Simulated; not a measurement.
# Charge state −1 of H_i (bond centre, by S) in MgS (F-43m), part 2 of 3

How does the lattice of MgS (F-43m) respond to H_i (bond centre, by S) at charge −1, and which states lie at the filling edge? The model is a cell of 72 host atoms with 1 H put in.

Plane-wave PAW DFT, PBEsol; relaxation and single points of a defect supercell at fixed charge in a uniform background.

So far: The starting structure; Geometry, PBEsol.

## 3. Single point on the relaxed structure

Level of this step: plane-wave PAW DFT, PBEsol; single point of a charged defect supercell on the structure relaxed with PBEsol.

This run also reports how far each state near the gap is spread.

qm1.point/input.yaml reads:

```yaml
crystal:
  checkpoint: "../qm1.relax.run"
  host: checkpoint
total_charge: -1
basis:
  ecutwfc: 420
  xc_grid: 2
hamiltonian:
  xc: pbesol
kpoints:
  mp_grid: { grid: [1, 1, 1] }
scf:
  occupations: { method: fixed }
  max_iter: 60
output:
  forces: true
  eigenvalues: true
  charged_corrections:
    epsilon: 4.14
    static_epsilon: 6.69
    defect_position: [0.375, 0.541667, 0.53125]
  eigenstates: { localisation: true }
  populations: true
  band_densities: [{ bands: [v1, v1] }, { bands: [c1, c1] }]
  write_density: true
  write_potential: true
  volumetric_format: npy
checkpoint:
  read: "../qm1.relax.run"
  write: "../qm1.point.run"
  compress: false
  write_wavefunctions: false
  write_every: 100000
```

On the command line:

```sh
$ dft run input.yaml --threads 4 --pin off --max-ram 6594MiB --backend cpu --events-out ev --progress --plain --runs-dir out
```

Numbers of over 12 decimals in the logs are rounded to 6 here.

The program printed:

```text
[...]
crystal.checkpoint: the structure is that of <dir>, a `relax` run, at its step 31: its result, under pbesol at a charge of -1 e; 73 atoms read, 0 with a starting moment; crystal.structure_sha256 for this input is
[...]
Crystal: 73 atoms, lattice volume = 1624.580 Å³
Basis set: ecut = 420 eV, 31637 PW (Γ), exchange–correlation on 162×162×216 points (8 copies of the dense FFT grid, shifted against one another)
Bands: 362, of which v1, the nominal top of the filled ones, is band 289 counted from 1 (288 counted from 0)
Symmetry: 1 space group operations
[...]
k-points: 1
[...]
SCF iter   1: F=—  HF=-100799.107563 eV  |F-HF|=—  |Δ(HF+E_count)|=         —  Δρ=1.44e-6  dr2=4.41e-8  ethr=2.41e-11  ⟨swp⟩=3.0  Hψ=886  notcnv=0
[...]
SCF iter   2: F=-100799.107563 eV  HF=-100799.107563 eV  |F-HF|=7.41e-9  |Δ(HF+E_count)|=   1.08e-8  Δρ=9.06e-7  dr2=1.91e-8  ethr=7.63e-12  ⟨swp⟩=6.0  Hψ=1641  notcnv=0
SCF 1 converged in 2 iterations: F = -100799.107563 eV  dr2 = 1.91e-8
[...]
SCF converged after 2 iterations
Free energy (F): -100799.107563 eV
[...]
Internal energy: -100799.107563 eV  (E = F + TS)
E sigma→0 (E₀):  -100799.107563 eV
Fermi energy:    3.750769 eV
[...]
--- Forces (eV/Å), atoms counted from 1 ---
  atom   1  Mg     0.00035622     0.00032966    -0.00005517
  atom   2  S      0.00001396     0.00011279    -0.00010609
  [... 19 atoms left out ...]
  atom  22  S      0.00152435     0.00044580     0.00052269
  [... 14 atoms left out ...]
  atom  37  Mg     0.00032324    -0.00078896     0.00072038
  atom  38  S      0.00047651     0.00085422     0.00101354
  atom  39  Mg     0.00061396     0.00087256    -0.00017948
  [... 3 atoms left out ...]
  atom  43  Mg    -0.00069346    -0.00038987    -0.00030178
  atom  44  S      0.00036372     0.00061313     0.00135723
  atom  45  Mg    -0.00103051    -0.00043565    -0.00079881
  atom  46  S     -0.00010210    -0.00007041    -0.00063837
  [... 14 atoms left out ...]
  atom  61  Mg    -0.00015273     0.00019679     0.00033158
  [... 11 atoms left out ...]
  atom  73  H     -0.00023278     0.00063830    -0.00127121
  max |Σ_I F_I| component: 5.15e-5 eV/Å
--- Charged-cell corrections in eV (Makov–Payne, q = -1.000 e, ε = 4.140 of the electrons, 6.690 with the ions) ---
[...]
E_corr1          = +0.420482  (monopole, q²α_M/2εL)
  F Makov-Payne    = n/a  (the rows are of the electrons' constant alone; dft place-levels tells what screens the charge)
[...]
--- Band table (eV) ---
[...]
--- Löwdin populations: 73 sites ---
  site symbol       q [e]
     0     Mg      8.5922
     1      S      7.2930
  [... 19 atoms left out ...]
    21      S      7.2964
  [... 14 atoms left out ...]
    36     Mg      8.5802
    37      S      7.2964
    38     Mg      8.5896
  [... 3 atoms left out ...]
    42     Mg      8.5788
    43      S      7.2980
    44     Mg      8.5802
    45      S      7.2764
  [... 14 atoms left out ...]
    60     Mg      8.5908
  [... 11 atoms left out ...]
    72      H      1.7006
  spilling = 0.007850 (of n_electrons = 578.000000)
--- Band densities, each state counted as filled ---
  window                                       electrons  max residual (eV)  cut levels
  bands: [v1, v1]                               2.000000             1.5e-9           0
  bands: [c1, c1]                               2.000000             2.1e-5           0
```

Elapsed: 11 s, on 4 threads of Arm Neoverse V2, shared host; peak memory 1.9 GiB; 39 s of CPU time.

States next to the filling edge at the first k-point, on the run's own zero (eigenstates.tsv). The participation number counts the atoms that a state is spread over, of 73; bands count from 0.

```
spin  band  energy (eV)  occupation  participation  largest share on  share
both   283        3.042        2.00           22.3               S44   0.13
both   284        3.050        2.00           21.0               S20   0.11
both   285        3.223        2.00           23.3               S42   0.11
both   286        3.266        2.00           14.2               S30   0.14
both   287        3.272        2.00           14.2               S46   0.17
both   288        3.751        2.00            5.3               H73   0.40
both   289        6.500        0.00           69.6              Mg41   0.02
both   290        7.476        0.00           56.7              Mg51   0.03
both   291        7.538        0.00           55.0               Mg9   0.03
both   292        7.572        0.00           53.9              Mg41   0.04
both   293        7.585        0.00           51.6               Mg9   0.04
```

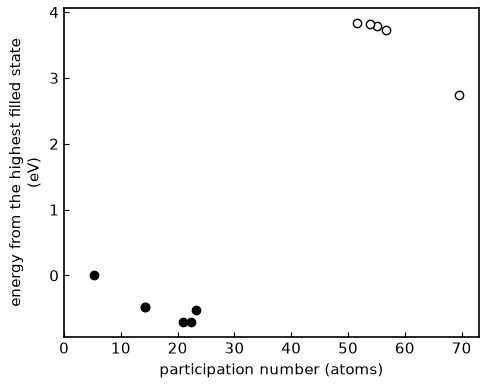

States next to the filling edge at the first k-point: energy against spread. Filled marks are occupied, open marks empty.

Under PBEsol at the zone centre alone, the highest filled state is spread over 5 of 73 atoms, and the lowest empty one, 2.75 eV above it, is spread over 70 of 73 atoms.

Löwdin populations of the atoms near the centre, and their excess over far atoms of the same element, which can also hold differences between inequivalent host sites (the log counts sites from 0):

```
atom  distance from the centre (Å)  electrons  excess
Mg45                          1.14      8.580  -0.013
 S38                          1.32      7.296   0.006
 H73                          2.30      1.701       -
Mg37                          2.87      8.580  -0.013
 S46                          3.00      7.276  -0.014
Mg61                          3.11      8.591  -0.002
 S44                          3.14      7.298   0.008
 S22                          3.16      7.296   0.006
```

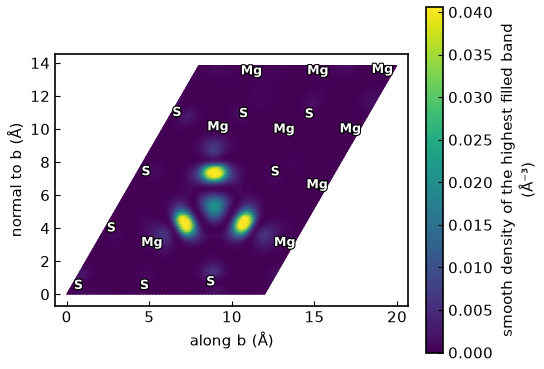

Smooth density of the highest filled band in the bc plane at fractional x = 0.375, through the centre, with atoms of Mg and S within 0.45 Å of it.

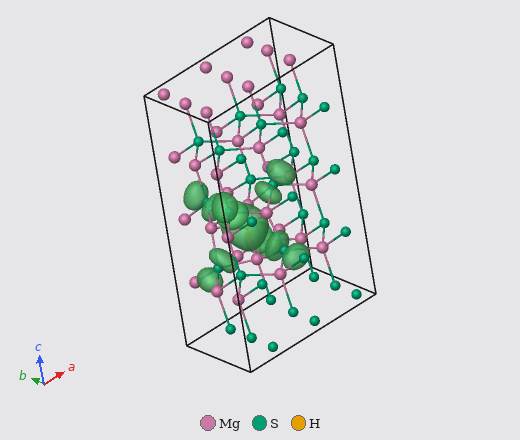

Surface of smooth density of the highest filled band = 0.01 Å⁻³, which holds about 70 % of the integral of its size. Bonds to atoms that aren't drawn are left out. H lies hidden behind other atoms in this view.

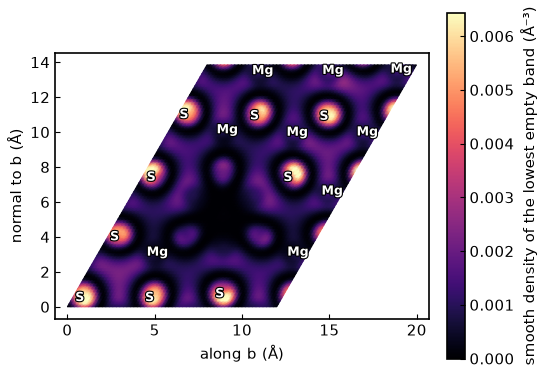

Smooth density of the lowest empty band in the bc plane at fractional x = 0.375, through the centre, with atoms of Mg and S within 0.45 Å of it.

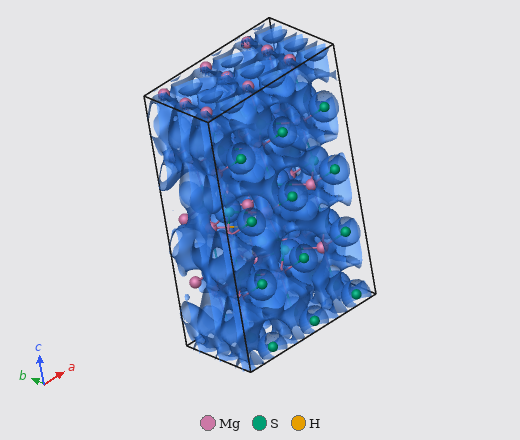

Surface of smooth density of the lowest empty band = 0.0013 Å⁻³, which holds about 70 % of the integral of its size. Bonds to atoms that aren't drawn are left out. H lies hidden behind other atoms in this view.

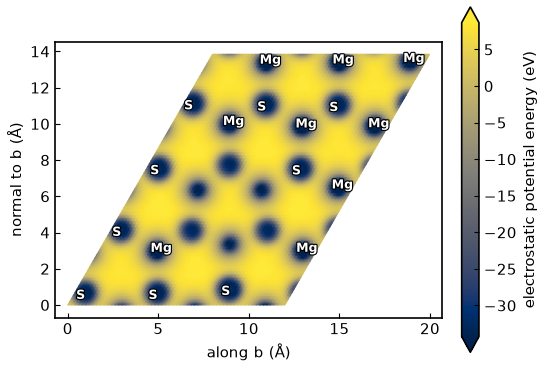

Electrostatic potential energy in the bc plane at fractional x = 0.375, through the centre, with atoms of Mg and S within 0.45 Å of it. With pseudopotentials it is smooth inside the atoms' cores, unlike the true potential.

## 4. A variation

The first relaxation is repeated from another random start, with a change in its input.

qm1.try0/input.yaml reads:

```yaml
crystal:
  lattice:
    - [0.0, 8.4772986, 8.4772986]
    - [8.4772986, 0.0, 8.4772986]
    - [11.3030648, 11.3030648, 0.0]
  atoms:
    - { symbol: Mg, position: [0.0, 0.0, 0.0] }
    - { symbol: S, position: [0.08333333, 0.08333333, 0.0625] }
[... 19 atom lines left out ...]
    - { symbol: S, position: [0.08333333, 0.75, 0.5625] }
[... 14 atom lines left out ...]
    - { symbol: Mg, position: [0.33333333, 0.33333333, 0.5] }
    - { symbol: S, position: [0.41666667, 0.41666667, 0.5625] }
    - { symbol: Mg, position: [0.33333333, 0.33333333, 0.75] }
[... 4 atom lines left out ...]
    - { symbol: S, position: [0.41666667, 0.75, 0.3125] }
    - { symbol: Mg, position: [0.33333333, 0.66666667, 0.5] }
    - { symbol: S, position: [0.41666667, 0.75, 0.5625] }
    - { symbol: Mg, position: [0.33333333, 0.66666667, 0.75] }
[... 13 atom lines left out ...]
    - { symbol: Mg, position: [0.66666667, 0.33333333, 0.5] }
[... 5 atom lines left out ...]
    - { symbol: Mg, position: [0.66666667, 0.66666667, 0.25] }
[... 1 atom line left out ...]
    - { symbol: Mg, position: [0.66666667, 0.66666667, 0.5] }
[... 3 atom lines left out ...]
    - { symbol: H, position: [0.375, 0.541667, 0.53125] }
  host:
    repeats: [3, 3, 4]
    atoms:
      - { symbol: Mg, position: [0.0, 0.0, 0.0] }
      - { symbol: S, position: [0.25, 0.25, 0.25] }
total_charge: -1
basis:
  ecutwfc: 420
  xc_grid: 2
hamiltonian:
  xc: pbesol
kpoints:
  mp_grid: { grid: [1, 1, 1] }
scf:
  occupations: { method: gaussian, width: 0.3 }
  max_iter: 60
output:
  forces: true
  charged_corrections:
    epsilon: 4.14
    static_epsilon: 6.69
    defect_position: [0.375, 0.541667, 0.53125]
relax:
  f_tol: 0.02
  max_steps: 40
  random_displacement: { seed: 4712 }
```

The program printed:

```text
[...]
Crystal: 73 atoms, lattice volume = 1624.580 Å³
Basis set: ecut = 420 eV, 31637 PW (Γ), exchange–correlation on 162×162×216 points (8 copies of the dense FFT grid, shifted against one another)
Bands: 362, of which v1, the nominal top of the filled ones, is band 289 counted from 1 (288 counted from 0)
Symmetry: 1 space group operations
k-points: 1
[...]
SCF iter   1: F=—  HF=-100793.038376 eV  |F-HF|=—  |Δ(HF+E_count)|=         —  Δρ=5.64e-3  dr2=4.93e-1  ethr=1.77e-3  ⟨swp⟩=13.0  Hψ=1893  notcnv=0
[...]
SCF iter   6: F=-100792.860086 eV  HF=-100792.860083 eV  |F-HF|=3.02e-6  |Δ(HF+E_count)|=   4.39e-5  Δρ=1.85e-5  dr2=8.41e-6  ethr=1.73e-9  ⟨swp⟩=4.0  Hψ=1235  notcnv=0
SCF 1 converged in 6 iterations: F = -100792.860086 eV  dr2 = 8.41e-6
[...]
relax step   1: F+E_penalty+E_count = -100792.86008633 eV  Δ(F+E_penalty+E_count) = +0.000e0 eV  max|allowed force component| = 4.514e0 eV/Å  Δτ_max = 0.0000 Å  (6 SCF iters, dr2 threshold 1.00e-5 eV, accepted)
[...]
relax step   2: F+E_penalty+E_count = -100795.11494001 eV  Δ(F+E_penalty+E_count) = -2.255e0 eV  max|allowed force component| = 2.568e0 eV/Å  Δτ_max = 0.1421 Å  (6 SCF iters, dr2 threshold 1.00e-4 eV, accepted)
[...]
relax step   5: F+E_penalty+E_count = -100796.43077569 eV  Δ(F+E_penalty+E_count) = -3.153e-2 eV  max|allowed force component| = 1.299e-1 eV/Å  Δτ_max = 0.1037 Å  (10 SCF iters, dr2 threshold 9.57e-7 eV, accepted)
[...]
atom  38  S      0.00233214     0.00193944    -0.00480644
  atom  39  Mg    -0.00672181    -0.00015228     0.00865863
  [... 4 atoms left out ...]
  atom  44  S      0.00032804     0.00268541    -0.00479853
  atom  45  Mg     0.00290589    -0.00521118    -0.00144305
  atom  46  S      0.00887740     0.00221850     0.00434053
  [... 14 atoms left out ...]
  atom  61  Mg     0.00315105     0.00191893    -0.00335855
  [... 7 atoms left out ...]
  atom  69  Mg    -0.00398747     0.00703409     0.00105640
  [... 3 atoms left out ...]
  atom  73  H     -0.00004567    -0.00482557    -0.00206298
  max |Σ_I F_I| component: 2.21e-5 eV/Å
--- Charged-cell corrections in eV (Makov–Payne, q = -1.000 e, ε = 6.690) ---
[...]
E_corr1          = +0.260208  (monopole, q²α_M/2εL)
[...]
--- Band table (eV) ---
[...]
--- Relaxed structure (25 steps of the walk, 25 accepted, 0 SCFs on fresh bases) ---
  F+E_penalty+E_count = -100799.10737499 eV   max|allowed force component| = 1.081e-2 eV/Å
  atoms:
    - { symbol: Mg, position: [0.003541, -0.002859, 0.002031] }
    - { symbol: S, position: [0.086412, 0.082990, 0.062859] }
    [... 19 atoms left out ...]
    - { symbol: S, position: [0.078501, 0.754535, 0.570703] }
    [... 14 atoms left out ...]
    - { symbol: Mg, position: [0.326350, 0.361331, 0.494259] }
    - { symbol: S, position: [0.426379, 0.406506, 0.570786] }
    - { symbol: Mg, position: [0.337232, 0.326748, 0.755640] }
    [... 4 atoms left out ...]
    - { symbol: S, position: [0.427395, 0.755738, 0.308431] }
    - { symbol: Mg, position: [0.326255, 0.654147, 0.494256] }
    - { symbol: S, position: [0.417829, 0.746092, 0.558284] }
    [... 14 atoms left out ...]
    - { symbol: Mg, position: [0.671996, 0.329839, 0.501877] }
    [... 7 atoms left out ...]
    - { symbol: Mg, position: [0.668220, 0.667872, 0.501908] }
    [... 3 atoms left out ...]
    - { symbol: H, position: [0.253360, 0.581077, 0.439573] }
[key lines of the parts left out:]
SCF converged after 6 iterations
Free energy (F): -100799.107375 eV
Fermi energy:    5.123513 eV
```

It took 3.7 min on 4 threads; peak memory 1.9 GiB; 14 min of CPU time.

What was changed: wide smearing. The energy moves by 0.2 meV alone, so this change doesn't matter here.

(Continued in part 3 of 3.)

[Logs are printed without paths, hosts, clocks, repeated set-up lines and the standing remarks that a program may print on its own settings, such as how far it seeks lower states.]

[Hosts, paths, dates, database ids (printed as entryN), source tags and the programs' standing remarks are cut or masked in the printed files.]

[A defect's name tells the site on which it was built; relaxed atoms can leave that site.]

[For some hosts the program warned that the k-mesh of the response run may be too coarse for force constants and the static dielectric constant; such warnings are not shown here.]
